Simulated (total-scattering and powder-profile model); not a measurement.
# Distances between atoms in BaMn₂Sb₂: the function G(r)

BaMn₂Sb₂ in the tetragonal space group I4/mmm, with a = 4.530 Å and c = 12.944 Å (computed by DFT). G(r) = 4πr(ρ(r) − ρ₀) was simulated for X-rays from the atoms' positions and thermal motion, cut at Q = 22 Å⁻¹ as a measurement would be.

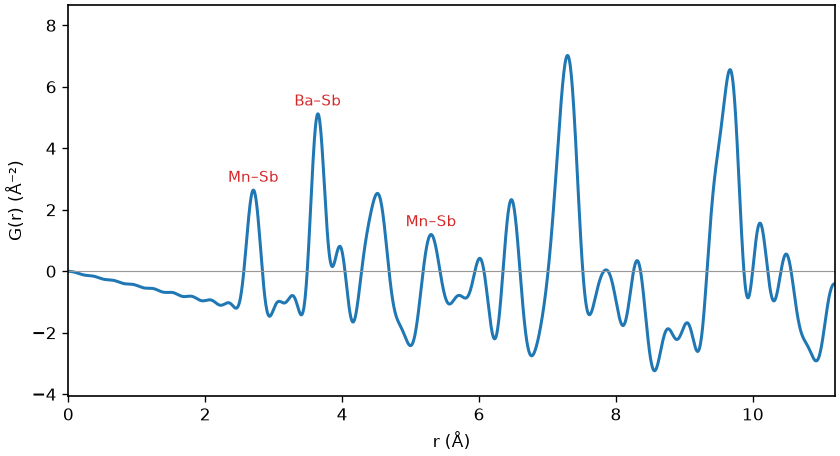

The first peak, at 2.70 Å, comes from Mn–Sb pairs: in the structure Mn has four Sb neighbours at 2.70 Å. Next come Mn–Mn pairs at 3.20 Å. With X-rays a pair counts by the product of its electrons: Ba–Ba weighs 5.0 times as much as Mn–Mn. Below the first distance there are no pairs, so G(r) falls along −4πρ₀r, here with ρ₀ = 0.038 atoms/Å³; the ripples on that line and between the peaks come from the cut at Q = 22 Å⁻¹.

| pair | distance (Å) | neighbours per first atom |
| --- | --- | --- |
| Mn–Sb | 2.70 | 4 |
| Mn–Mn | 3.20 | 4 |
| Sb–Sb | 3.53 | 1 |
| Ba–Sb | 3.66 | 8 |
| Ba–Mn | 3.95 | 8 |
| Sb–Sb | 4.35 | 4 |
| Ba–Ba | 4.53 | 4 |
